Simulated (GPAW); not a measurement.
# What local fields do to SiC

Moissanite 3C (SiC), cubic, space group F4̄3m (No. 216), with a = 4.358 Å. GPAW computed the response with PBE, with local fields in the random-phase approximation (RPA), on a mesh of 14 × 14 × 14 k-points, with Lorentzian lines of 0.30 eV full width, widened afterwards by a Gaussian of 0.43 eV to dampen the ripples of the k-mesh.

An outer field makes the electrons answer unevenly within the cell, and that unevenness acts back on them. Leaving it out gives the dashed curve.

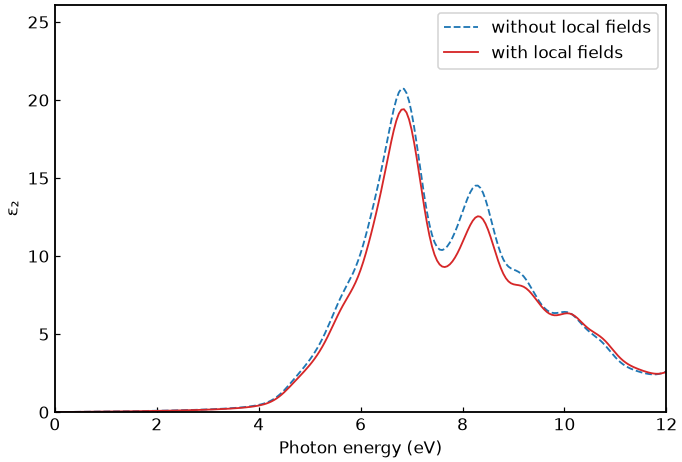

Local fields take the electrons' dielectric constant ε∞ from 7.11 to 6.72, a change of −5.5 %. Over the range shown they shrink the area under ε₂ by 7 %. The tallest peak of ε₂ stays near 6.9 eV while its height goes from 20.7 to 19.4.

Weak waves in the curves can still stem from the k-mesh. The attraction between electron and hole is left out; it would move strength to lower energies. The smallest gap of all, 1.35 eV on the mesh, is indirect; the weak absorption that sets in there needs phonons and is missing here. PBE as a rule gives too small gaps, so direct absorption probably starts at a higher energy in the real crystal.

Wall times in the study that this comes from, which may hold more runs than are used here (GPAW, PBE, SiC, 2 atoms, cutoff 500 eV), all on 1 thread of AMD EPYC 9R14 (Zen 4), shared host:

| run | k-mesh | local-field cutoff | wall time |
| --- | --- | --- | --- |
| SCF | 9×9×9 | – | 2.5 s |
| states at fixed density | 14×14×14 | – | 9 s |
| dielectric function | 14×14×14 | 50 eV | 2.6 s |

Each time is that of one step. Some steps read the files of earlier runs, which need not all be listed here.
